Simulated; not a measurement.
## Run report: LiGe12, single-point calculation

LiGe12 (defect cell, 13 atoms in the cell), computed with DFT PBE, scalar-relativistic, plane waves, PAW, PAW set soft_1, no spin polarisation.

The structure derives from an entry of the Crystallography Open Database. Figures and captions count atoms from 1; the log counts them from 0 in places.

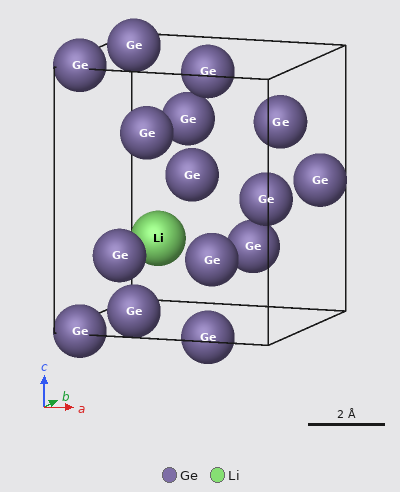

Fig. 1: The structure (spheres-only view of the cell of the calculation, seen slightly off an axis).

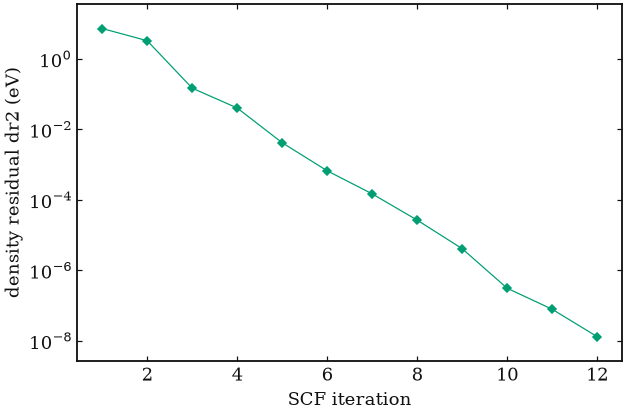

Fig. 2: Convergence of the self-consistent field: density residual dr2 against the SCF iteration. The residual falls at every step.

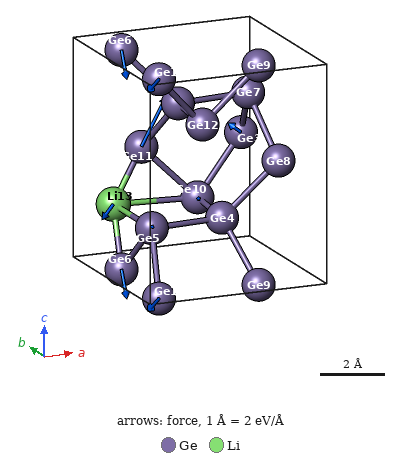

Fig. 3: Forces on the atoms as blue arrows (ball-and-stick view of the cell of the calculation, seen slightly off an axis; atoms are numbered from 1 in the order of the input); the smallest are left out. The largest act on Ge11 (3.54 eV/Å); Ge6 (2.06 eV/Å); Ge1 (1.55 eV/Å); Li13 (1.30 eV/Å), among others. The geometry is not a stationary point of this energy.

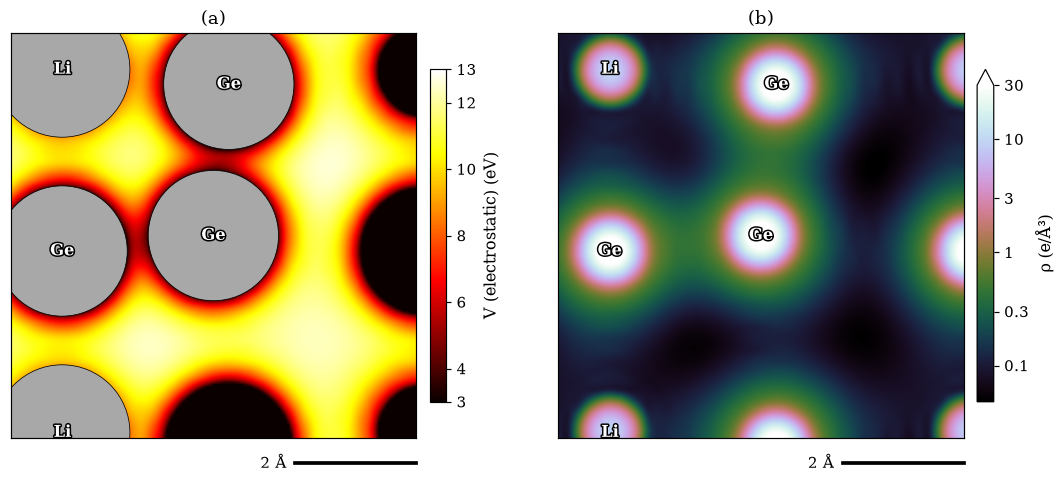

Fig. 4: (a) electrostatic potential (local pseudopotential plus Hartree) felt by an electron; (b) valence charge density (pseudo) on the (001) plane of the calculation cell. Grey discs, where drawn, cover atomic cores. Atoms in the plane: Ge and Li. Ge–Ge (2.52 Å): the density is about 0.45 e/Å³ at the midpoint. Away from the nuclei the density in this plane falls to 0.05 e/Å³ at its lowest. Outside the cores the potential energy rises away from the atoms and is highest about 2.1 Å from the nearest atoms; outside the discs it spans about 9 eV, and its zero is arbitrary. In a PAW calculation such maps are meaningful between the atoms, not at the nuclei.

The input that produced these results follows, with the program's output.

Input:
```yaml
crystal:
  lattice:
    - [6.0209108791, 0.0, 0.0]
    - [0.0, 6.0209108791, 0.0]
    - [0.0, 0.0, 7.1306845632]
  atoms:
    - { symbol: Ge, position: [0.0870898561, 0.0870898561, 0.0] }
    - { symbol: Ge, position: [0.4129101439, 0.5870898561, 0.75] }
    - { symbol: Ge, position: [0.9129101439, 0.9129101439, 0.5] }
    - { symbol: Ge, position: [0.5870898561, 0.4129101439, 0.25] }
    - { symbol: Ge, position: [0.1705470826, 0.3704075755, 0.2517379997] }
    - { symbol: Ge, position: [0.1295924245, 0.6705470826, 0.0017379997] }
    - { symbol: Ge, position: [0.8294529174, 0.6295924245, 0.7517379997] }
    - { symbol: Ge, position: [0.8704075755, 0.3294529174, 0.5017379997] }
    - { symbol: Ge, position: [0.6705470826, 0.1295924245, 0.9982620003] }
    - { symbol: Ge, position: [0.6295924245, 0.8294529174, 0.2482620003] }
    - { symbol: Ge, position: [0.3294529174, 0.8704075755, 0.4982620003] }
    - { symbol: Ge, position: [0.3704075755, 0.1705470826, 0.7482620003] }
    - { symbol: Li, position: [0.1705470826, -0.1295924245, 0.2517379997] }
basis:
  ecutwfc: 420
kpoints:
  mp_grid: { grid: [4, 4, 4] }
hamiltonian:
  xc: pbe
  pseudopotentials: { kind: paw, paw: { folder: soft_1 } }
scf:
  occupations: { method: gaussian, width: 0.05 }
output:
  forces: true
  stress: true
  eigenvalues: true
  write_density: true
  write_potential: true
  elf: true
  volumetric_format: npy
```

Command:
```bash
dft run input.yaml --threads 4 --pin off --max-ram 8192MiB --backend cpu --events-out ev --progress --plain --runs-dir out
```

Log:
```
Engine: dft, x86_64-unknown-linux-gnu
Pseudopotentials: kind: paw
Pseudopotential: Ge, paw, valence charge 14, recommended cutoff 420 eV (normal), [file]
Pseudopotential: Li, paw, valence charge 3, recommended cutoff 420 eV (normal), [file]
Functional definition: PBE
  parameter kappa = 0.804
  parameter beta = 0.06672455060314922
  exchange = pbe_x(kappa = kappa, mu = beta*pi^2/3)
  correlation = pbe_c(beta = beta)
Crystal: 13 atoms, lattice volume = 258.497 Å³
Basis set: ecut = 420 eV, 5067 PW (Γ), exchange–correlation on 90×90×96 points (8 copies of the dense FFT grid, shifted against one another)
Bands: 103, of which v1, the nominal top of the filled ones, is band 86 counted from 1 (85 counted from 0)
Symmetry: 1 space group operations
Space group: P1 (ITA 1), of the structure as read, at distance tolerance 6.4e-5 Å
k-points: 36 of 64 (time reversal used)
Non-local potential: Ge, projectors of the file, l = 0: 2, l = 1: 2, l = 2: 3, l = 3: 1
Non-local potential: Li, projectors of the file, l = 0: 3, l = 1: 2, l = 2: 1
PAW form: soft (Blöchl's): semilocal exchange-correlation on the pseudo side does not see the compensation charge
PAW one-centre angular grid: Ge, 590 points (default); XC on 64 Gauss nodes
PAW one-centre angular grid: Li, 110 points (default); XC on 96 Gauss nodes
Initial density: superposition of atomic densities (chi_scale 0.1, normalization cell, long waves kept (reshape's long-wave potential 0.04 eV rms))
Initial wavefunctions: pseudopotential atomic-orbital guess
Functional: x = pbe(κ = 0.804, μ = 0.2195149727645171), c = pbe(β = 0.06672455060314922)
SCF iter   1: F=—  HF=-51743.171858 eV  |F-HF|=—  |Δ(HF+E_count)|=         —  Δρ=3.71e-2  dr2=7.35e0  ethr=3.10e-3  ⟨swp⟩=5.9  Hψ=13325  notcnv=0  defer=10
preconditioner: auto → Kerker (q_TF=auto, 2.547 Å⁻¹)  [metal: Δε(μ)=0.055 eV  Ē_g=21.957 eV  σ=0.050 eV  W_gap=0.46  n_scr=80 (ndim 8)  ℏωp=30.0 eV  f_vac=0.000  D(μ)=3.96/eV (n_scr^D=18)]
SCF iter   2: F=—  HF=-51742.245137 eV  |F-HF|=—  |Δ(HF+E_count)|=   9.27e-1  Δρ=2.36e-2  dr2=3.31e0  ethr=3.10e-3  ⟨swp⟩=2.0  Hψ=4526  notcnv=0  defer=373
SCF iter   3: F=—  HF=-51741.629014 eV  |F-HF|=—  |Δ(HF+E_count)|=   6.16e-1  Δρ=5.10e-3  dr2=1.49e-1  ethr=1.94e-3  ⟨swp⟩=2.5  Hψ=4257  notcnv=0  defer=377
SCF iter   4: F=—  HF=-51741.595863 eV  |F-HF|=—  |Δ(HF+E_count)|=   3.32e-2  Δρ=3.01e-3  dr2=4.08e-2  ethr=8.70e-5  ⟨swp⟩=2.1  Hψ=7077  notcnv=0  defer=360
SCF iter   5: F=—  HF=-51741.590020 eV  |F-HF|=—  |Δ(HF+E_count)|=   5.84e-3  Δρ=9.29e-4  dr2=4.21e-3  ethr=2.39e-5  ⟨swp⟩=2.0  Hψ=6481  notcnv=0  defer=360
SCF iter   6: F=—  HF=-51741.590363 eV  |F-HF|=—  |Δ(HF+E_count)|=   3.44e-4  Δρ=4.26e-4  dr2=6.73e-4  ethr=2.46e-6  ⟨swp⟩=2.0  Hψ=6398  notcnv=0  defer=360
SCF iter   7: F=—  HF=-51741.590352 eV  |F-HF|=—  |Δ(HF+E_count)|=   1.11e-5  Δρ=1.85e-4  dr2=1.49e-4  ethr=3.94e-7  ⟨swp⟩=2.0  Hψ=6399  notcnv=0  defer=360
SCF iter   8: F=—  HF=-51741.590297 eV  |F-HF|=—  |Δ(HF+E_count)|=   5.50e-5  Δρ=7.43e-5  dr2=2.68e-5  ethr=8.74e-8  ⟨swp⟩=2.0  Hψ=6398  notcnv=0  defer=360
SCF iter   9: F=—  HF=-51741.590465 eV  |F-HF|=—  |Δ(HF+E_count)|=   1.68e-4  Δρ=2.73e-5  dr2=4.14e-6  ethr=1.57e-8  ⟨swp⟩=2.0  Hψ=6630  notcnv=0  defer=360
SCF iter  10: F=—  HF=-51741.590465 eV  |F-HF|=—  |Δ(HF+E_count)|=   2.78e-7  Δρ=9.16e-6  dr2=3.12e-7  ethr=2.42e-9  ⟨swp⟩=2.0  Hψ=6435  notcnv=0  defer=360
SCF iter  11: F=—  HF=-51741.590465 eV  |F-HF|=—  |Δ(HF+E_count)|=   1.49e-8  Δρ=5.09e-6  dr2=7.91e-8  ethr=5.85e-11  ⟨swp⟩=14.5  Hψ=30015  notcnv=0
SCF iter  12: F=-51741.590465 eV  HF=-51741.590465 eV  |F-HF|=6.55e-10  |Δ(HF+E_count)|=   6.40e-8  Δρ=1.66e-6  dr2=1.32e-8  ethr=4.62e-11  ⟨swp⟩=7.8  Hψ=22107  notcnv=0
SCF 1 converged in 12 iterations: F = -51741.590465 eV  dr2 = 1.32e-8
  greatest PAW one-centre occupation: 1.000 electrons in one spin orbital (limit 2), on the Li atom at site 12 (counted from 0), in its partial waves of l = 0
SCF converged after 12 iterations
Free energy (F): -51741.590465 eV
Harris-Foulkes:  -51741.590465 eV  (|F-HF|=6.55e-10)
Internal energy: -51741.583564 eV  (E = F + TS)
E sigma→0 (E₀):  -51741.587015 eV
Entropy (-TS):   -0.006901 eV (-0.531 meV/atom)
Fermi energy:    9.721444 eV
--- Per-component energies (eV) ---
  E_band       = -1712.879967
  E_kinetic    = 1130.706411
  E_local      = -25539.631066  (includes V_loc(G=0)·N_el)
  E_nonlocal   = 2578.710120
  E_hartree    = 12198.076361
  E_xc         = -871.803605
  E_vxc        = -796.111326  (∫ρ·V_xc dr)
  E_paw        = -24165.926677  (= ΣΔE_a)
  E_vpaw       = -3482.705431  (= ΣTr[D̂ρ^β])
  E_aug_tail   = 0.000435  (compensation charges beyond the density's cutoff)
  E_ewald      = -17071.715543
  E_smearing   = -0.006901  (= −TS)
  E_closure    = -0.000000  (closes the sum)
  Σ components = -51741.590465   (vs F -51741.590465, Δ=0.00e0)
--- Forces (eV/Å), atoms counted from 1 ---
  atom   1  Ge    -0.33501873     1.04350193    -1.09801132
  atom   2  Ge    -0.00309452    -0.00231095    -0.01553625
  atom   3  Ge    -0.89342831     0.14579127     0.70478210
  atom   4  Ge     0.14487453    -0.13316753     0.00294771
  atom   5  Ge     0.08203133    -0.04390875     0.23459144
  atom   6  Ge    -0.16994926    -1.24893956    -1.63119078
  atom   7  Ge     0.04182962     0.02111403     0.03936917
  atom   8  Ge    -0.02553825     0.03354271     0.02607072
  atom   9  Ge    -0.02791832     0.03332038    -0.02978107
  atom  10  Ge     0.16206495    -0.10569603    -0.24168678
  atom  11  Ge     1.71654885     0.01663098     3.09079597
  atom  12  Ge     0.01102134    -0.01964343    -0.02620379
  atom  13  Li    -0.70342233     0.25976130    -1.05615087
  max |Σ_I F_I| component: 3.74e-6 eV/Å
--- Stress (GPa, compression-positive) ---
        3.350996      -0.449102       1.461925
       -0.449099       3.144874       0.441893
        1.461927       0.441891       7.209148
  P = ⅓ Tr σ = 4.5683 GPa (45.683 kbar)
--- Band table (eV; the first three rows and the last of 36) ---
  k-point 0: bands = ["-36.9712", "-15.4774", "-15.4519", "-15.4469", "-15.4364", "-15.4259", "-15.4247", "-15.4146", "-15.4070", "-15.3995", "-15.3917", "-15.3873", "-15.3794", "-15.3724", "-15.3653", "-15.3582", "-15.3532", "-15.3409", "-15.3378", "-15.3307", "-15.3260", "-15.3241", "-15.3192", "-15.3137", "-15.3096", "-15.3050", "-15.3029", "-15.2880", "-15.2865", "-15.2807", "-15.2760", "-15.2707", "-15.2611", "-15.2603", "-15.2578", "-15.2397", "-15.2352", "-15.2336", "-15.2255", "-15.2243", "-15.2188", "-15.2147", "-15.1968", "-15.1942", "-15.1885", "-15.1856", "-15.1821", "-15.1786", "-15.1642", "-15.1624", "-15.1577", "-15.1542", "-15.1458", "-15.1448", "-15.1309", "-15.1284", "-15.1217", "-15.1109", "-15.1056", "-15.0911", "-15.0645", "-3.3672", "-1.2138", "-1.0214", "-0.2618", "0.3341", "0.3696", "0.3950", "2.4605", "2.8999", "3.0093", "3.1464", "3.4633", "4.9406", "5.0949", "5.3039", "5.5171", "5.8575", "6.1182", "6.1595", "7.0467", "7.6515", "7.7364", "7.8780", "8.2990", "10.1212", "10.3731", "10.4185", "11.3610", "12.1008", "12.2160", "12.2621", "12.3639", "12.8417", "12.8856", "13.3669", "13.4085", "14.3035", "14.6286", "14.9162", "15.0374", "15.0834", "15.4802"]
  k-point 1: bands = ["-36.9712", "-15.4778", "-15.4519", "-15.4478", "-15.4367", "-15.4271", "-15.4236", "-15.4142", "-15.4093", "-15.3990", "-15.3915", "-15.3870", "-15.3797", "-15.3698", "-15.3613", "-15.3578", "-15.3512", "-15.3397", "-15.3358", "-15.3313", "-15.3291", "-15.3231", "-15.3189", "-15.3144", "-15.3128", "-15.3059", "-15.3026", "-15.2910", "-15.2854", "-15.2804", "-15.2783", "-15.2703", "-15.2675", "-15.2580", "-15.2533", "-15.2436", "-15.2369", "-15.2335", "-15.2274", "-15.2215", "-15.2164", "-15.2124", "-15.1983", "-15.1933", "-15.1873", "-15.1855", "-15.1818", "-15.1785", "-15.1650", "-15.1625", "-15.1577", "-15.1528", "-15.1472", "-15.1452", "-15.1356", "-15.1253", "-15.1203", "-15.1110", "-15.1046", "-15.0913", "-15.0647", "-3.2129", "-2.0328", "-0.2911", "-0.1578", "0.0523", "0.4399", "0.8796", "1.9495", "2.5224", "3.1669", "3.3137", "3.4197", "4.5215", "4.7042", "5.7916", "5.9057", "6.2810", "6.4810", "6.6511", "6.8168", "7.3105", "7.6991", "7.8774", "7.9527", "10.4800", "10.6344", "10.8611", "11.0862", "11.2460", "11.3296", "11.3895", "11.9109", "12.5944", "13.2016", "14.0467", "14.1188", "14.2829", "14.6990", "14.7919", "14.8841", "14.9845", "15.2336"]
  k-point 2: bands = ["-36.9712", "-15.4781", "-15.4522", "-15.4486", "-15.4366", "-15.4279", "-15.4232", "-15.4139", "-15.4106", "-15.3988", "-15.3923", "-15.3860", "-15.3798", "-15.3678", "-15.3585", "-15.3550", "-15.3477", "-15.3406", "-15.3373", "-15.3311", "-15.3282", "-15.3237", "-15.3197", "-15.3166", "-15.3121", "-15.3089", "-15.3019", "-15.2892", "-15.2860", "-15.2833", "-15.2790", "-15.2737", "-15.2670", "-15.2568", "-15.2526", "-15.2472", "-15.2392", "-15.2329", "-15.2243", "-15.2217", "-15.2148", "-15.2105", "-15.1982", "-15.1934", "-15.1877", "-15.1853", "-15.1806", "-15.1782", "-15.1648", "-15.1629", "-15.1578", "-15.1523", "-15.1494", "-15.1429", "-15.1397", "-15.1243", "-15.1193", "-15.1107", "-15.1036", "-15.0915", "-15.0650", "-2.7611", "-2.7540", "-0.1479", "-0.0940", "0.3584", "0.3641", "1.2937", "1.4396", "2.6843", "2.7313", "3.2851", "3.4038", "4.4760", "4.5000", "5.8516", "6.0998", "6.5703", "6.7957", "6.8941", "6.9877", "7.5175", "7.7088", "7.9583", "8.0627", "9.4809", "9.6040", "10.2775", "10.4657", "11.8915", "12.0268", "12.0512", "12.0776", "13.0939", "13.2561", "13.3119", "13.3273", "13.8738", "13.9763", "14.3730", "14.3872", "15.5545", "15.6471"]
  k-point 35: bands = ["-36.9712", "-15.4689", "-15.4617", "-15.4477", "-15.4394", "-15.4282", "-15.4128", "-15.4022", "-15.4022", "-15.3935", "-15.3888", "-15.3807", "-15.3775", "-15.3676", "-15.3616", "-15.3579", "-15.3520", "-15.3495", "-15.3429", "-15.3327", "-15.3253", "-15.3222", "-15.3172", "-15.3110", "-15.3090", "-15.3083", "-15.2975", "-15.2910", "-15.2802", "-15.2779", "-15.2697", "-15.2613", "-15.2579", "-15.2551", "-15.2509", "-15.2462", "-15.2406", "-15.2282", "-15.2243", "-15.2164", "-15.2126", "-15.2052", "-15.2039", "-15.2007", "-15.1961", "-15.1906", "-15.1819", "-15.1791", "-15.1702", "-15.1617", "-15.1592", "-15.1515", "-15.1507", "-15.1456", "-15.1446", "-15.1340", "-15.1273", "-15.1144", "-15.1103", "-15.1019", "-15.0845", "-1.4923", "-1.3992", "-1.3116", "-1.2776", "-0.4343", "-0.3302", "-0.2394", "-0.2382", "3.7241", "4.1851", "4.2446", "4.2679", "6.0884", "6.2054", "6.2327", "6.2408", "7.2761", "7.4921", "7.5048", "7.5396", "7.7267", "7.8412", "7.8566", "7.9083", "9.3675", "9.5421", "9.9659", "10.0588", "10.2908", "10.5713", "10.8074", "10.8479", "12.3286", "12.5763", "12.5971", "12.6608", "13.8011", "13.8865", "13.9260", "13.9577", "14.7452", "14.8611"]
```

Results in brief:

```csv
quantity,value
outcome,converged
electrons treated,171
free energy,−51741.5905 eV
Fermi energy,9.721 eV
gap on the k-point mesh,none (metallic)
pressure,4.57 GPa
largest force (length of the vector),3.536 eV/Å
hardware,"4 threads of Intel Xeon (Sapphire Rapids), 32 GiB of memory available, shared host"
wall time,28 s (CPU time 1.8 min)
peak memory,1.3 GiB
```
